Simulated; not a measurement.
# Magnetic state of EuCd from several starts, part 2 of 2

A self-consistent run ends on one state, which hangs on the start. Several orders of EuCd are therefore started and their energies compared.

Plane-wave spin-polarised DFT; first run at LDA with U = 3.6 eV on Eu f; each input names its own settings.

So far, largest site moment (μB): step 2 (run 1 (ferro +)) 6.93; step 3 (run 2 (antiferro q=(0,1/2,1/2) +−)) 6.96.

In doubt: couplings from runs with rigid moments are approximate, which bears on exchange couplings and what follows from them.

**4. Run 3 (antiferro q=(0,0,1/2) +−)**

Level of this step: LDA with U = 3.6 eV on Eu f; plane-wave spin-polarised DFT, collinear, default PAW files, self-consistent single point.

A self-consistent run from these starting moments shows which magnetic state they lead to.

This order needs a doubled cell of 4 atoms.

This run holds the same structure in another cell (b 7.834 → 3.917 Å, c 5.539 → 7.834 Å, α 45.0 → 90.0°).

The input, input.yaml:

```yaml
crystal:
  lattice:
    - [3.91685441, 0.0, 0.0]
    - [0.0, 3.91685441, 0.0]
    - [0.0, 0.0, 7.83370882]
  atoms:
    - { symbol: Eu, position: [0.5, 0.5, 0.25], spin: 7.0 }
    - { symbol: Eu, position: [0.5, 0.5, 0.75], spin: -7.0 }
    - { symbol: Cd, position: [0.0, 0.0, 0.0] }
    - { symbol: Cd, position: [0.0, 0.0, 0.5] }
magnetization:
  spin_polarized: true
kpoints:
  mp_grid: { grid: [10, 10, 5] }
hamiltonian:
  xc: lda
  hubbard: { sites: [{ species: Eu, l: f, u_eff: 3.6 }] }
scf:
  occupations: { method: fermi_dirac, width: 0.1 }
  lower_state_search: "off"
checkpoint:
  write: ground.run
  compress: false
  write_wavefunctions: false
  write_every: 100000
```

Started as:

```
$ dft run input.yaml --threads 2 --pin off --max-ram 5120MiB --backend cpu --events-out ev --progress --plain --runs-dir out
```

Numbers of over 12 decimals in the logs are rounded to 6 here.

Log:

```text
[...]
Crystal: 4 atoms, lattice volume = 120.183 Å³
Basis set: ecut = 420 eV, 2355 PW (Γ)
Bands: 53, of which v1, the nominal top of the filled ones, is band 37 counted from 1 (36 counted from 0)
Symmetry: 16 space group operations
[...]
k-points: 63 of 500
[...]
Starting moments: Σ|m| = 14 μB on 2 of 4 sites
[...]
Per-site moments (μB) at R_I (Å): [(6.935432, 1.399239), (-6.935432, 1.399239), (2.7361294243914385e-16, 1.399239), (-3.6611498479426955e-16, 1.399239)]
Free energy (F): -33368.095940 eV
[...]
Internal energy: -33368.022466 eV  (E = F + TS)
E sigma→0 (E₀):  -33368.059203 eV
Entropy (-TS):   -0.073474 eV (-18.369 meV/atom)
Fermi energy:    11.132935 eV
[...]
Occupation matrices written to <dir>
[key lines of the parts left out:]
SCF converged after 12 iterations
Magnetization: 0.0000 μB (37.0000 up, 37.0000 down)
```

It took 15 s on 2 threads of Arm Neoverse V2, shared host; peak memory 0.85 GiB; 29 s of CPU time.

Site moment by atom:

```csv
atom,site moment (μB)
Eu1,6.94
Eu2,-6.94
Cd3,0.00
Cd4,0.00
```

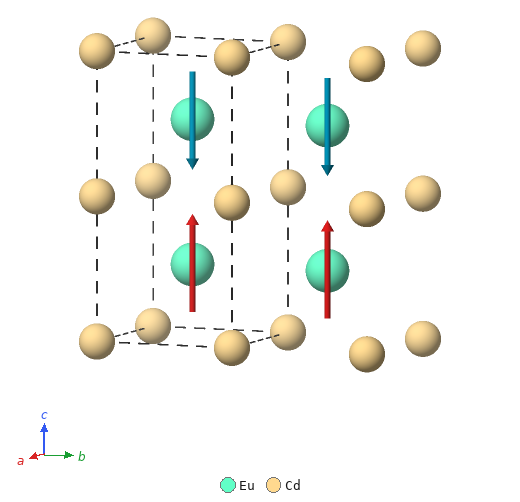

Site moment as arrows, the longest 6.94 μB. Up and down stand for the sign. Arrows give size and sign along the axis of quantisation, drawn up and down the page. The two directions have two colours. 1×2×1 cells are drawn. Some periodic images of atoms are drawn too.

The run ends antiferromagnetic, with moments up to 6.94 μB, 0.788 meV an atom below the first run in free energy.

**5. Order 4, typed as antiferro q=(1/2,1/2,1/2) +−**

This order needs a doubled cell of 4 atoms.

This run holds the same structure in another cell (a 3.917 → 7.834 Å, b 3.917 → 5.539 Å, c 7.834 → 5.539 Å, α 90.0 → 60.0°, β 90.0 → 45.0°, γ 90.0 → 45.0°).

input.yaml, the sections that differ from step 4:

```yaml
crystal:
  lattice:
    - [7.83370882, 0.0, 0.0]
    - [3.91685441, 3.91685441, 0.0]
    - [3.91685441, 0.0, 3.91685441]
  atoms:
    - { symbol: Eu, position: [0.75, 0.5, 0.5], spin: 7.0 }
    - { symbol: Eu, position: [0.25, 0.5, 0.5], spin: -7.0 }
    - { symbol: Cd, position: [0.0, 0.0, 0.0] }
    - { symbol: Cd, position: [0.5, 0.0, 0.0] }
kpoints:
  mp_grid: { grid: [5, 10, 10] }
# magnetization, hamiltonian, scf, checkpoint: as in step 4
```

Log:

```text
[...]
Crystal: 4 atoms, lattice volume = 120.183 Å³
Basis set: ecut = 420 eV, 2397 PW (Γ)
Bands: 53, of which v1, the nominal top of the filled ones, is band 37 counted from 1 (36 counted from 0)
Symmetry: 48 space group operations
[...]
k-points: 28 of 500
[...]
Starting moments: Σ|m| = 14 μB on 2 of 4 sites
[...]
Per-site moments (μB) at R_I (Å): [(6.921207, 1.399239), (-6.921207, 1.399239), (-6.933741254252108e-16, 1.399239), (5.291102654701682e-16, 1.399239)]
Free energy (F): -33368.083250 eV
[...]
Internal energy: -33368.009773 eV  (E = F + TS)
E sigma→0 (E₀):  -33368.046511 eV
Entropy (-TS):   -0.073477 eV (-18.369 meV/atom)
Fermi energy:    11.124732 eV
[...]
Occupation matrices written to <dir>
[key lines of the parts left out:]
SCF converged after 13 iterations
Magnetization: 0.0000 μB (37.0000 up, 37.0000 down)
```

Elapsed: 7.7 s, on 2 threads; peak memory 0.64 GiB.

The run ends antiferromagnetic, with moments up to 6.92 μB, 2.38 meV an atom above the first run in free energy.

**6. The states side by side**

Lowest of the starts tried; no proof of the ground state. Ranking, by row:

```csv
typed order,final state,order kept,energy over the lowest (meV an atom),energy (meV a magnetic atom),largest moment (μB),net moment (μB a cell),atoms
"antiferro q=(0,1/2,1/2) +-",antiferromagnetic,yes,0,0,6.96,0,4
"antiferro q=(0,0,1/2) +-",antiferromagnetic,yes,6.532,13.06,6.935,0,4
ferro +,ferromagnetic,yes,7.32,14.64,6.931,7.148,2
"antiferro q=(1/2,1/2,1/2) +-",antiferromagnetic,yes,9.705,19.41,6.921,0,4
```

**7. Against a Heisenberg model**

Couplings from a run on the lowest state (rigid moments), the nearest shells, then any above a tenth of the largest J:

```csv
pair,distance (Å),mean J (meV),range within the shell (meV)
Eu–Eu,3.92,-0.209,0.92
Eu–Eu,5.54,-0.305,0.11
Eu–Eu,6.78,0.515,0
Eu–Eu,7.83,0.155,0.015
Eu–Eu,8.76,0.00928,0.013
Eu–Eu,9.59,-0.0712,0.0080
```

With E = −Σ J e·e over ordered pairs, summed pair by pair out to 11.08 Å, the orders cost (meV a magnetic atom):

```csv
typed order,self-consistent,from the couplings
"antiferro q=(0,1/2,1/2) +-",0.0,0.0
"antiferro q=(0,0,1/2) +-",13.1,11.2
ferro +,14.6,11.8
"antiferro q=(1/2,1/2,1/2) +-",19.4,18.0
```

**8. Summary of results**

| Item | Value |
| --- | --- |
| lowest state found | antiferromagnetic (typed antiferro q=(0,1/2,1/2) +−) |
| largest site moment in that state | 6.96 μB |
| net moment a cell in that state | 0 μB |
| next state | antiferromagnetic, 13.1 meV a magnetic atom higher |

**Reading.** Of the runs that finished, the antiferromagnetic state from the start «antiferro q=(0,1/2,1/2) +−» lies lowest, with moments up to 6.96 μB, 13 meV a magnetic atom below the next, another antiferromagnetic state. The moments on Eu change by no more than 1 % between the orders, so they keep their size. The couplings rank the orders as the self-consistent runs do; the largest miss is 2.86 meV, on an order at 14.6 meV.

**Limits.** Only free energies at a smearing of 0.1 eV are compared; with states at the Fermi level the differences shift at zero width. Only 4 distinct collinear end states were compared; further patterns, canted and longer-period orders are not in the ranking. The cell is a computed entry of a database, at its computed volume; whether it is the phase that this substance takes at low temperature was not checked, so the results belong to this structure alone. The program's own search for lower states was off in the run that this rests on. The 4f shell is half filled, so it carries no orbital moment to first order.

[Logs and program files are shortened in this print: banners, set-up blocks, solver, clock and traceback lines can be left out without a mark of their own.]

[Logs are printed without paths, hosts, clocks, repeated set-up lines and the standing remarks that a program may print on its own settings, such as how far it seeks lower states.]

[Hosts, paths, dates, database ids (printed as entryN), source tags and the programs' standing remarks are cut or masked in the printed files.]

[Where a cell is said to come from a database of computed structures, the database is the Materials Project.]
